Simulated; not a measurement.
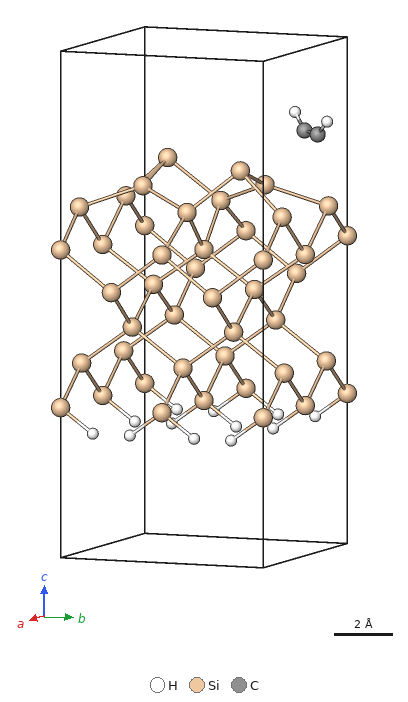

Fig. 1: The structure as given in the input (ball-and-stick view of the cell of the calculation, with the vacuum cut short, seen slightly off an axis). An atom can appear more than once, as a periodic image.

Geometry relaxation of CH5Si14 (part 1 of 5)

- system: CH5Si14 (slab, 40 atoms in the cell)
- method: DFT PBE+D3(BJ), scalar-relativistic, plane waves, PAW, no spin polarisation

The structure derives from an entry of the Crystallography Open Database. The input holds or restrains some coordinates. Forces given for the steps count only the free coordinates.

Input file:
```yaml
crystal:
  lattice:
    - [7.6671912071, 0.0, 0.0]
    - [0.0, 7.6671912071, 0.0]
    - [0.0, 0.0, 28.6426103428]
  atoms:
    - { symbol: H, position: [0.5, 0.3413258562, 0.2967606617] }
    - { symbol: H, position: [0.5, 0.6586741438, 0.2967606617] }
    - { symbol: H, position: [0.5, 0.8413258562, 0.2967606617] }
    - { symbol: H, position: [0.5, 0.1586741438, 0.2967606617] }
    - { symbol: H, position: [0.0, 0.6586741438, 0.2967606617] }
    - { symbol: H, position: [0.0, 0.3413258562, 0.2967606617] }
    - { symbol: H, position: [0.0, 0.1586741438, 0.2967606617] }
    - { symbol: H, position: [0.0, 0.8413258562, 0.2967606617] }
    - { symbol: Si, position: [0.5, 0.5, 0.3267972398] }
    - { symbol: Si, position: [0.5, 0.0, 0.3267972398] }
    - { symbol: Si, position: [0.0, 0.5, 0.3267972398] }
    - { symbol: Si, position: [0.0, 0.0, 0.3267972398] }
    - { symbol: Si, position: [0.75, 0.5, 0.3741176728] }
    - { symbol: Si, position: [0.75, 0.0, 0.3741176728] }
    - { symbol: Si, position: [0.25, 0.5, 0.3741176728] }
    - { symbol: Si, position: [0.25, 0.0, 0.3741176728] }
    - { symbol: Si, position: [0.75, 0.75, 0.4214381058] }
    - { symbol: Si, position: [0.75, 0.25, 0.4214381058] }
    - { symbol: Si, position: [0.25, 0.75, 0.4214381058] }
    - { symbol: Si, position: [0.25, 0.25, 0.4214381058] }
    - { symbol: Si, position: [0.0013273795, 0.75, 0.4712515018] }
    - { symbol: Si, position: [-0.0013273795, 0.25, 0.4712515018] }
    - { symbol: Si, position: [0.5012195402, 0.75, 0.4664430022] }
    - { symbol: Si, position: [0.4987804598, 0.25, 0.4664430022] }
    - { symbol: Si, position: [0.0, 0.0, 0.5205595005] }
    - { symbol: Si, position: [0.0, 0.5, 0.5205595005] }
    - { symbol: Si, position: [0.5, 0.0, 0.5123798961] }
    - { symbol: Si, position: [0.5, 0.5, 0.5123798961] }
    - { symbol: Si, position: [0.2614780175, 0.0155182396, 0.5652812882] }
    - { symbol: Si, position: [0.2614780175, 0.4844817604, 0.5652812882] }
    - { symbol: Si, position: [0.7385219825, -0.0155182396, 0.5652812882] }
    - { symbol: Si, position: [0.7385219825, 0.5155182396, 0.5652812882] }
    - { symbol: Si, position: [0.329679467, 0.25, 0.6172219791] }
    - { symbol: Si, position: [0.3763134333, 0.75, 0.5914111663] }
    - { symbol: Si, position: [0.6236865667, 0.25, 0.5914111663] }
    - { symbol: Si, position: [0.670320533, 0.75, 0.6172219791] }
    - { symbol: C, position: [0.3529964501, 0.0, 0.6556263] }
    - { symbol: C, position: [0.2359933409, -0.1135333037, 0.6556263] }
    - { symbol: H, position: [0.4372386888, 0.0817439787, 0.6748284605] }
    - { symbol: H, position: [0.1517511022, -0.1952772823, 0.6748284605] }
basis:
  ecutwfc: 420
kpoints:
  mp_grid: { grid: [4, 4, 1] }
hamiltonian:
  xc: pbe
  dispersion: d3bj
scf:
  occupations: { method: gaussian, width: 0.05 }
output:
  forces: true
  eigenvalues: true
relax:
  adjacent_minimum: "off"
  f_tol: 0.03
  max_steps: 70
  constraints:
    - { sites: [0, 1, 2, 3, 4, 5, 6, 7, 8, 9, 10, 11, 12, 13, 14, 15, 16, 17, 18, 19] }
efield:
  axis: 3
  dipole_correction: true
```

Command:
```bash
dft run input.yaml --threads 8 --pin off --max-ram 22528MiB --backend cpu --events-out ev --progress --plain --runs-dir out
```

Output:
```
Engine: dft, aarch64-unknown-linux-gnu
Pseudopotentials: kind: paw
Pseudopotential: H, paw, valence charge 1, recommended cutoff 420 eV (normal), H.paw
Pseudopotential: Si, paw, valence charge 4, recommended cutoff 420 eV (normal), Si.paw
Pseudopotential: C, paw, valence charge 4, recommended cutoff 420 eV (normal), C.paw
Functional definition: PBE
  parameter kappa = 0.804
  parameter beta = 0.06672455060314922
  exchange = pbe_x(kappa = kappa, mu = beta*pi^2/3)
  correlation = pbe_c(beta = beta)
Crystal: 40 atoms, lattice volume = 1683.779 Å³
Basis set: ecut = 420 eV, 32851 PW (Γ), exchange–correlation on 108×108×384 points (8 copies of the dense FFT grid, shifted against one another)
Bands: 105, of which v1, the nominal top of the filled ones, is band 65 counted from 1 (64 counted from 0)
Symmetry: 1 space group operations
Space group: P1 (ITA 1), of the structure as read, at distance tolerance 1.2e-4 Å
k-points: 10 of 16 (time reversal used)
Non-local potential: H, projectors of the file, l = 0: 2, l = 1: 1
Non-local potential: Si, projectors of the file, l = 0: 2, l = 1: 2, l = 2: 2
Non-local potential: C, projectors of the file, l = 0: 2, l = 1: 2, l = 2: 1
PAW form: soft (Blöchl's): semilocal exchange-correlation on the pseudo side does not see the compensation charge
PAW one-centre angular grid: H, 110 points (default); XC on 64 Gauss nodes
PAW one-centre angular grid: Si, 110 points (default); XC on 64 Gauss nodes
PAW one-centre angular grid: C, 110 points (default); XC on 64 Gauss nodes
Initial density: superposition of atomic densities (neutral atoms: chi_scale 0, normalization atom), corrected by the library's trained network
Initial wavefunctions: pseudopotential atomic-orbital guess
Functional: x = pbe(κ = 0.804, μ = 0.2195149727645171), c = pbe(β = 0.06672455060314922)
SCF iter   1: F=—  HF=-18460.433282 eV  |F-HF|=—  |Δ(HF+E_count)|=         —  Δρ=3.99e-3  dr2=9.03e-1  ethr=1.77e-3  p=-0.195 e·Å  D=-2.10e-2 V/Å  ΔV_dip=0.60 eV  dr2_dipole=3.12e-1  V_vac-E_F(+/−)=4.60/3.99 eV  ⟨swp⟩=7.6  Hψ=5812  notcnv=0  defer=193
efield: sawtooth ramp at fractional position 0.9358 (placed from the atoms, in the widest stretch of the axis that holds none; the zero of the levels goes with the place), width 0.1000; the density the first Hamiltonian is built on has a dipole p = -0.195 e·Å; the dipole correction subtracts the counter field D = -2.10e-2 V/Å, which shifts the + side's vacuum level by +0.60 eV against the − side's; the planar-averaged density in the ramp window peaks in size at 1.2e-5 e/Å³
preconditioner: auto → Resta (q_TF=auto, 1.780 Å⁻¹)  ε∞=2.5  [insulator: Δε(μ)=0.459 eV  Ē_g=8.401 eV  σ=0.050 eV  W_gap=1.00  n_scr=156 (ndim 8)  ℏωp=10.3 eV  f_vac=0.564  D(μ)=0.00/eV (n_scr^D=0)  ε∞_Penn≈2.5  vacuum switching on, ρ_ref=5.1e-3 e/Å³]
SCF iter   2: F=—  HF=-18460.480131 eV  |F-HF|=—  |Δ(HF+E_count)|=   4.68e-2  Δρ=3.18e-3  dr2=2.02e0  ethr=6.95e-4  p=0.313 e·Å  D=3.36e-2 V/Å  ΔV_dip=-0.96 eV  dr2_dipole=7.99e-1  V_vac-E_F(+/−)=4.12/5.08 eV  ⟨swp⟩=3.1  Hψ=1975  notcnv=0  defer=339  recentre
SCF iter   3: F=—  HF=-18460.324753 eV  |F-HF|=—  |Δ(HF+E_count)|=   1.55e-1  Δρ=2.12e-3  dr2=2.84e-1  ethr=6.95e-4  p=-0.074 e·Å  D=-7.97e-3 V/Å  ΔV_dip=0.23 eV  dr2_dipole=1.11e-1  V_vac-E_F(+/−)=4.47/4.24 eV  ⟨swp⟩=3.0  Hψ=1717  notcnv=0  defer=283
SCF iter   4: F=—  HF=-18460.290050 eV  |F-HF|=—  |Δ(HF+E_count)|=   3.47e-2  Δρ=8.13e-4  dr2=1.33e-2  ethr=2.18e-4  p=0.069 e·Å  D=7.47e-3 V/Å  ΔV_dip=-0.21 eV  dr2_dipole=1.31e-5  V_vac-E_F(+/−)=4.27/4.49 eV  ⟨swp⟩=2.3  Hψ=1051  notcnv=0  defer=334
SCF iter   5: F=—  HF=-18460.291047 eV  |F-HF|=—  |Δ(HF+E_count)|=   9.98e-4  Δρ=2.37e-4  dr2=1.80e-3  ethr=1.02e-5  p=0.091 e·Å  D=9.78e-3 V/Å  ΔV_dip=-0.28 eV  dr2_dipole=2.03e-4  V_vac-E_F(+/−)=4.23/4.51 eV  ⟨swp⟩=2.0  Hψ=1645  notcnv=0  defer=338
SCF iter   6: F=—  HF=-18460.291156 eV  |F-HF|=—  |Δ(HF+E_count)|=   1.09e-4  Δρ=1.11e-4  dr2=2.66e-4  ethr=1.38e-6  p=0.087 e·Å  D=9.36e-3 V/Å  ΔV_dip=-0.27 eV  dr2_dipole=2.24e-6  V_vac-E_F(+/−)=4.23/4.49 eV  ⟨swp⟩=2.0  Hψ=956  notcnv=0  defer=338
SCF iter   7: F=—  HF=-18460.291245 eV  |F-HF|=—  |Δ(HF+E_count)|=   8.85e-5  Δρ=4.25e-5  dr2=5.71e-5  ethr=2.05e-7  p=0.088 e·Å  D=9.46e-3 V/Å  ΔV_dip=-0.27 eV  dr2_dipole=3.32e-6  V_vac-E_F(+/−)=4.23/4.50 eV  ⟨swp⟩=2.0  Hψ=1356  notcnv=0  defer=338
SCF iter   8: F=-18460.291256 eV  HF=-18460.291258 eV  |F-HF|=2.57e-6  |Δ(HF+E_count)|=   1.36e-5  Δρ=2.05e-5  dr2=1.01e-5  ethr=1.73e-8  p=0.089 e·Å  D=9.59e-3 V/Å  ΔV_dip=-0.27 eV  dr2_dipole=6.78e-9  V_vac-E_F(+/−)=4.22/4.50 eV  ⟨swp⟩=22.2  Hψ=8377  notcnv=0
WARN: dispersion: an atom stands within reach of a switch of its C6 between two reference coordination numbers of its element: through that C6 alone, e_disp changes by 0.025 eV or more while the distances to its neighbours run over a stretch of 0.05 Å that contains this geometry (sites counted from 0 in the run's list of atoms or, in a supercell that it derives, in that cell's: here a list of 40) — site 34 (Si): coordination number 3.318 (about 3.17 to 3.47 with every neighbour 0.05 Å farther or nearer), switch near 3.404 between the references 2.941 (weight 0.65) and 3.868 (weight 0.35), e_disp changing by some 0.03 eV. This is how the published method behaves, and the energy and the forces stay consistent. Where you compare this geometry's total energy with another's, compare their components.e_disp too, and, where the geometries are yours to choose, keep both on one side of the switch, which a site's coordination number tells: a relaxation that ends in reach of it can search the other side under relax.adjacent_minimum: search, except where no move that the cell, the constraints and the symmetry allow carries the atom there
SCF 1 converged in 8 iterations: F = -18460.291256 eV  dr2 = 1.01e-5
  greatest PAW one-centre occupation: 0.691 electrons in one spin orbital (limit 2), on the C atom at site 36 (counted from 0), in its partial waves of l = 0
relax step   1: F+E_penalty+E_count = -18460.29125592 eV  Δ(F+E_penalty+E_count) = +0.000e0 eV  max|allowed force component| = 1.437e0 eV/Å  Δτ_max = 0.0000 Å  (8 SCF iters, dr2 threshold 2.25e-5 eV, accepted)
Initial density: handed on by an earlier stage of this run
Initial wavefunctions: those handed on with the density
iter 1 solved again at ethr=3.55e-4 eV; its pass at ethr=3.10e-3 eV (dr2=4.62e-1 eV) is discarded
SCF iter   1: F=—  HF=-18461.142497 eV  |F-HF|=—  |Δ(HF+E_count)|=         —  Δρ=6.36e-3  dr2=4.87e-1  ethr=3.55e-4  p=0.089 e·Å  D=9.59e-3 V/Å  ΔV_dip=-0.27 eV  dr2_dipole=3.47e-3  V_vac-E_F(+/−)=4.22/4.49 eV  ⟨swp⟩=2.0  Hψ=3953  notcnv=0  defer=343
efield: sawtooth ramp at fractional position 0.9358 (handed on by an earlier solve), width 0.1000; the density the first Hamiltonian is built on has a dipole p = 0.089 e·Å; the dipole correction subtracts the counter field D = 9.59e-3 V/Å, which shifts the + side's vacuum level by -0.27 eV against the − side's; the planar-averaged density in the ramp window peaks in size at 1.7e-6 e/Å³
preconditioner: auto → Resta (q_TF=auto, 1.780 Å⁻¹)  ε∞=2.5  [insulator: Δε(μ)=0.436 eV  Ē_g=8.392 eV  σ=0.050 eV  W_gap=1.00  n_scr=156 (ndim 8)  ℏωp=10.3 eV  f_vac=0.563  D(μ)=0.00/eV (n_scr^D=0)  ε∞_Penn≈2.5  vacuum switching on, ρ_ref=5.1e-3 e/Å³]
SCF iter   2: F=—  HF=-18461.059995 eV  |F-HF|=—  |Δ(HF+E_count)|=   8.25e-2  Δρ=2.89e-3  dr2=2.23e-1  ethr=3.55e-4  p=0.140 e·Å  D=1.50e-2 V/Å  ΔV_dip=-0.43 eV  dr2_dipole=3.77e-2  V_vac-E_F(+/−)=4.18/4.61 eV  ⟨swp⟩=3.0  Hψ=1448  notcnv=0  defer=343
SCF iter   3: F=—  HF=-18461.059905 eV  |F-HF|=—  |Δ(HF+E_count)|=   9.06e-5  Δρ=1.82e-3  dr2=2.63e-1  ethr=1.72e-4  p=-0.009 e·Å  D=-9.53e-4 V/Å  ΔV_dip=0.03 eV  dr2_dipole=8.96e-2  V_vac-E_F(+/−)=4.35/4.33 eV  ⟨swp⟩=2.8  Hψ=1940  notcnv=0  defer=349
SCF iter   4: F=—  HF=-18461.034825 eV  |F-HF|=—  |Δ(HF+E_count)|=   2.51e-2  Δρ=8.09e-4  dr2=2.13e-2  ethr=1.72e-4  p=0.110 e·Å  D=1.18e-2 V/Å  ΔV_dip=-0.34 eV  dr2_dipole=5.72e-3  V_vac-E_F(+/−)=4.24/4.58 eV  ⟨swp⟩=2.2  Hψ=949  notcnv=0  defer=349
SCF iter   5: F=—  HF=-18461.033816 eV  |F-HF|=—  |Δ(HF+E_count)|=   1.01e-3  Δρ=3.11e-4  dr2=1.08e-3  ethr=1.64e-5  p=0.087 e·Å  D=9.39e-3 V/Å  ΔV_dip=-0.27 eV  dr2_dipole=3.88e-6  V_vac-E_F(+/−)=4.24/4.51 eV  ⟨swp⟩=2.1  Hψ=1479  notcnv=0  defer=343
SCF iter   6: F=—  HF=-18461.033912 eV  |F-HF|=—  |Δ(HF+E_count)|=   9.63e-5  Δρ=9.01e-5  dr2=1.90e-4  ethr=8.33e-7  p=0.096 e·Å  D=1.03e-2 V/Å  ΔV_dip=-0.29 eV  dr2_dipole=3.34e-6  V_vac-E_F(+/−)=4.22/4.52 eV  ⟨swp⟩=2.0  Hψ=1304  notcnv=0  defer=343
SCF iter   7: F=-18461.033910 eV  HF=-18461.033914 eV  |F-HF|=4.12e-6  |Δ(HF+E_count)|=   1.41e-6  Δρ=2.19e-5  dr2=1.52e-5  ethr=7.69e-8  p=0.097 e·Å  D=1.04e-2 V/Å  ΔV_dip=-0.30 eV  dr2_dipole=3.40e-7  V_vac-E_F(+/−)=4.21/4.51 eV  ⟨swp⟩=17.2  Hψ=7519  notcnv=0
WARN: dispersion: an atom stands within reach of a switch of its C6 between two reference coordination numbers of its element: through that C6 alone, e_disp changes by 0.025 eV or more while the distances to its neighbours run over a stretch of 0.05 Å that contains this geometry (sites counted from 0 in the run's list of atoms or, in a supercell that it derives, in that cell's: here a list of 40) — site 32 (Si): coordination number 3.542 (about 3.36 to 3.72 with every neighbour 0.05 Å farther or nearer), switch near 3.404 between the references 3.868 (weight 0.74) and 2.941 (weight 0.26), e_disp changing by some 0.03 eV; site 34 (Si): coordination number 3.330 (about 3.18 to 3.48 with every neighbour 0.05 Å farther or nearer), switch near 3.404 between the references 2.941 (weight 0.63) and 3.868 (weight 0.37), e_disp changing by some 0.03 eV; some 0.05 eV in sum. This is how the published method behaves, and the energy and the forces stay consistent. Where you compare this geometry's total energy with another's, compare their components.e_disp too, and, where the geometries are yours to choose, keep both on one side of the switch, which a site's coordination number tells: a relaxation that ends in reach of it can search the other side under relax.adjacent_minimum: search, except where no move that the cell, the constraints and the symmetry allow carries the atom there
SCF 2 converged in 7 iterations: F = -18461.033910 eV  dr2 = 1.52e-5
  greatest PAW one-centre occupation: 0.686 electrons in one spin orbital (limit 2), on the Si atom at site 35 (counted from 0), in its partial waves of l = 0
relax step   2: F+E_penalty+E_count = -18461.03390974 eV  Δ(F+E_penalty+E_count) = -7.427e-1 eV  max|allowed force component| = 1.453e0 eV/Å  Δτ_max = 0.1993 Å  (7 SCF iters, dr2 threshold 1.00e-4 eV, accepted)
[... from here on the SCF iterations and repeated set-up lines of each step are left out, up to the last step ...]
SCF 3 converged in 7 iterations: F = -18461.602246 eV  dr2 = 1.05e-5
relax step   3: F+E_penalty+E_count = -18461.60224624 eV  Δ(F+E_penalty+E_count) = -5.683e-1 eV  max|allowed force component| = 7.557e-1 eV/Å  Δτ_max = 0.1943 Å  (7 SCF iters, dr2 threshold 1.00e-4 eV, accepted)
SCF 4 converged in 7 iterations: F = -18461.959385 eV  dr2 = 1.40e-5
relax step   4: F+E_penalty+E_count = -18461.95938475 eV  Δ(F+E_penalty+E_count) = -3.571e-1 eV  max|allowed force component| = 1.111e0 eV/Å  Δτ_max = 0.1960 Å  (7 SCF iters, dr2 threshold 1.00e-4 eV, accepted)
SCF 5 converged in 7 iterations: F = -18462.340569 eV  dr2 = 1.31e-5
relax step   5: F+E_penalty+E_count = -18462.34056911 eV  Δ(F+E_penalty+E_count) = -3.812e-1 eV  max|allowed force component| = 1.498e0 eV/Å  Δτ_max = 0.1950 Å  (7 SCF iters, dr2 threshold 1.00e-4 eV, accepted)
SCF 6 converged in 6 iterations: F = -18462.776356 eV  dr2 = 7.88e-5
relax step   6: F+E_penalty+E_count = -18462.77635625 eV  Δ(F+E_penalty+E_count) = -4.358e-1 eV  max|allowed force component| = 1.228e0 eV/Å  Δτ_max = 0.1951 Å  (6 SCF iters, dr2 threshold 1.00e-4 eV, accepted)
SCF 7 converged in 6 iterations: F = -18463.265290 eV  dr2 = 7.55e-5
relax step   7: F+E_penalty+E_count = -18463.26528961 eV  Δ(F+E_penalty+E_count) = -4.889e-1 eV  max|allowed force component| = 1.769e0 eV/Å  Δτ_max = 0.1951 Å  (6 SCF iters, dr2 threshold 1.00e-4 eV, accepted)
SCF 8 converged in 7 iterations: F = -18463.794141 eV  dr2 = 5.56e-6
relax step   8: F+E_penalty+E_count = -18463.79414137 eV  Δ(F+E_penalty+E_count) = -5.289e-1 eV  max|allowed force component| = 1.344e0 eV/Å  Δτ_max = 0.1949 Å  (7 SCF iters, dr2 threshold 1.00e-4 eV, accepted)
SCF 9 converged in 7 iterations: F = -18464.118445 eV  dr2 = 9.69e-6
relax step   9: F+E_penalty+E_count = -18464.11844520 eV  Δ(F+E_penalty+E_count) = -3.243e-1 eV  max|allowed force component| = 1.459e0 eV/Å  Δτ_max = 0.2000 Å  (7 SCF iters, dr2 threshold 1.00e-4 eV, accepted)
SCF 10 converged in 7 iterations: F = -18464.338816 eV  dr2 = 7.62e-6
relax step  10: F+E_penalty+E_count = -18464.33881562 eV  Δ(F+E_penalty+E_count) = -2.204e-1 eV  max|allowed force component| = 1.063e0 eV/Å  Δτ_max = 0.1949 Å  (7 SCF iters, dr2 threshold 1.00e-4 eV, accepted)
SCF 11 converged in 6 iterations: F = -18464.482134 eV  dr2 = 6.63e-5
relax step  11: F+E_penalty+E_count = -18464.48213373 eV  Δ(F+E_penalty+E_count) = -1.433e-1 eV  max|allowed force component| = 3.227e-1 eV/Å  Δτ_max = 0.1994 Å  (6 SCF iters, dr2 threshold 1.00e-4 eV, accepted)
SCF 12 converged in 7 iterations: F = -18464.534364 eV  dr2 = 6.62e-6
relax step  12: F+E_penalty+E_count = -18464.53436433 eV  Δ(F+E_penalty+E_count) = -5.223e-2 eV  max|allowed force component| = 2.064e-1 eV/Å  Δτ_max = 0.2000 Å  (7 SCF iters, dr2 threshold 9.60e-6 eV, accepted)
SCF 13 converged in 9 iterations: F = -18464.544420 eV  dr2 = 1.01e-7
relax step  13: F+E_penalty+E_count = -18464.54441976 eV  Δ(F+E_penalty+E_count) = -1.006e-2 eV  max|allowed force component| = 7.983e-2 eV/Å  Δτ_max = 0.1249 Å  (9 SCF iters, dr2 threshold 3.93e-6 eV, accepted)
SCF 14 converged in 8 iterations: F = -18464.544983 eV  dr2 = 6.35e-8
relax step  14: F+E_penalty+E_count = -18464.54498282 eV  Δ(F+E_penalty+E_count) = -5.631e-4 eV  max|allowed force component| = 6.781e-2 eV/Å  Δτ_max = 0.0906 Å  (8 SCF iters, dr2 threshold 9.53e-7 eV, accepted)
SCF 15 converged in 10 iterations: F = -18464.544982 eV  dr2 = 8.02e-10
relax step  15: F+E_penalty+E_count = -18464.54498213 eV  Δ(F+E_penalty+E_count) = +6.829e-7 eV  max|allowed force component| = 8.191e-2 eV/Å  Δτ_max = 0.0372 Å  (10 SCF iters, rejected (line search))
SCF 16 converged in 8 iterations: F = -18464.544983 eV  dr2 = 3.60e-8
relax step  16: F+E_penalty+E_count = -18464.54498282 eV  Δ(F+E_penalty+E_count) = -8.025e-9 eV  max|allowed force component| = 6.766e-2 eV/Å  Δτ_max = 0.0000 Å  (8 SCF iters, accepted)
SCF 17 converged in 7 iterations: F = -18464.544986 eV  dr2 = 1.93e-7
```

Timing: the PBE+D3(BJ) relaxation behind this (40 atoms in its input) needed 19 min on 8 threads of Arm Neoverse N1, with a peak memory of 5.9 GiB. The host was shared, and the program was a development build.
